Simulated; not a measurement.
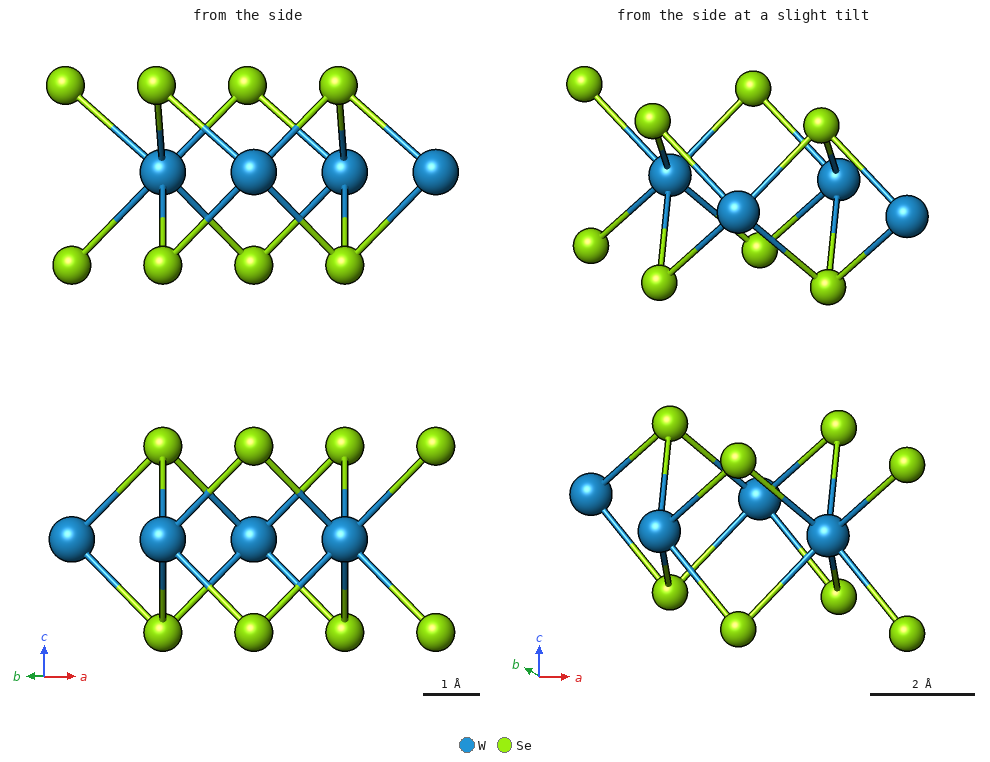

A ball-and-stick picture of a periodic slab, seen from the side and from the side at a slight tilt. The surface normal points up in side views; the vacuum is left out. 2×2 cells are drawn in the plane, with atoms at the edges repeated.

The cell holds 2 W, 4 Se.

Question: Name the terminations.

Answer: The top face ends in Se, the bottom face in Se. The two faces are alike.

Question: What height do the atoms span?

Answer: About 10 Å from the lowest to the highest atom.

Question: State the number of planes and their content from above.

Answer: Six planes: Se / W / Se / Se / W / Se.

It goes back to a structure listed in the Materials Project. The cell was then strained or its atoms displaced on purpose. It went into a calculation with the program.

At this level of theory the run's own cell isn't at rest (forces up to 3.3 eV/Å), so its distances can differ from those at equilibrium, the more so the softer the solid.

Run time: the PBEsol single point behind this (6 atoms in its input) took 2.1 min of wall time on one thread of Arm Neoverse V2, with a peak memory of 1.3 GiB. The host was shared with other jobs. The program was a development build.
